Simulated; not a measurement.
# Formation energy of C_i in MgAl₂C₂

A C interstitial, placed in a void with 7 neighbours (C_i) in MgAl₂C₂ (P3̄m1), in a supercell of 90 atoms. The energies are PBEsol results of an electronic-structure code. Formation energies are given with chemical potentials of the pure elements. For C this is the C-rich limit, where the defect costs the least; other conditions shift all charge states alike. The solid line is the lowest formation energy, dotted lines continue each charge state, and the slope is the charge.

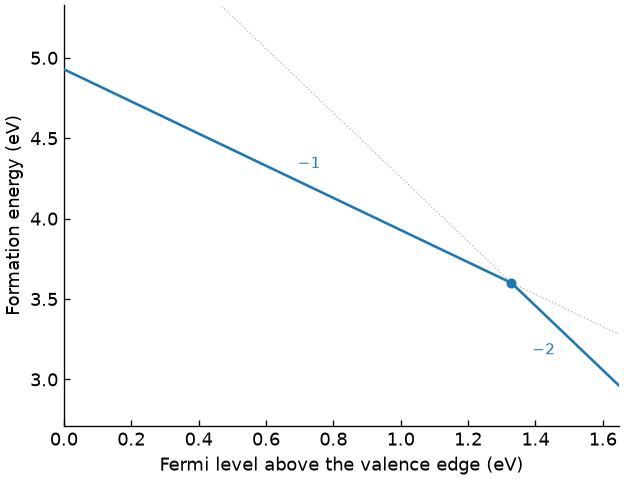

As the Fermi level rises through the gap, the lowest state goes −1 → −2. The transition level is ε(−1/−2) = 1.33 eV, counted from the valence edge.

Charge states from +1 to −3 were run. In charge state −3 carriers would sit in a band of the host, so it is left out. Only this site was run; in some charge states another one may be lower. The corrections for finite cell size reach 0.35 eV. PBEsol gives a gap of 1.65 eV, probably less than the measured one, and it can misplace deep levels by several tenths of an eV. The host's structure is taken as given; whether MgAl₂C₂ has it at room conditions isn't tested.

Unless a measurement is named, the values are calculated.

Measured cost of this study's runs, whether or not they are used above, all on 4 threads of Arm Neoverse V1, shared host:

| run | level | formula | atoms | charge | k-mesh | cutoff | runs | wall time |
| --- | --- | --- | --- | --- | --- | --- | --- | --- |
| relaxation of atoms | PBEsol, spin-polarised | Mg18Al36C37 | 91 | -3 | 1×1×1 | 420 eV | 1 | 11 min |
| relaxation of atoms | PBEsol | Mg18Al36C37 | 91 | -2 | 1×1×1 | 420 eV | 1 | 4.8 min |
| relaxation of atoms | PBEsol, spin-polarised | Mg18Al36C37 | 91 | -1 | 1×1×1 | 420 eV | 1 | 16 min |
| relaxation of atoms | PBEsol | Mg18Al36C37 | 91 | 0 | 1×1×1 | 420 eV | 1 | 3.7 min |
| relaxation of atoms | PBEsol, spin-polarised | Mg18Al36C37 | 91 | +1 | 1×1×1 | 420 eV | 1 | 6.1 min |
| relaxation of atoms and bands | PBEsol | MgAl2C2 | 5 | 0 | 3×3×2 | 420 eV | 1 | 7 s |
| SCF and fields at the nuclei, from a saved state | PBEsol, spin-polarised | Mg18Al36C37 | 91 | -3 | 2×2×2 | 420 eV | 1 | 4.6 min |
| SCF, from a saved state | PBEsol | Mg18Al36C37 | 91 | 0 | 2×2×2 | 420 eV | 5 | 97 s to 2 min each |
| SCF, from a saved state | PBEsol | Mg18Al36C37 | 91 | -2 | 2×2×2 | 420 eV | 1 | 1.9 min |
| SCF and fields at the nuclei, from a saved state | PBEsol, spin-polarised | Mg18Al36C37 | 91 | -1 | 2×2×2 | 420 eV | 1 | 4.6 min |
| SCF and fields at the nuclei, from a saved state | PBEsol, spin-polarised | Mg18Al36C37 | 91 | +1 | 2×2×2 | 420 eV | 1 | 4.2 min |
| SCF and bands | PBEsol | MgAl2C2 | 5 | 0 | 6×6×4 | 420 eV | 1 | 7.3 s |
| place-levels (post-processing) | PBEsol | Mg18Al36C37 | 91 | 0 | – | – | 1 | 0.76 s |

Each time is that of one step. Some steps read the files of earlier runs, which need not all be listed here.
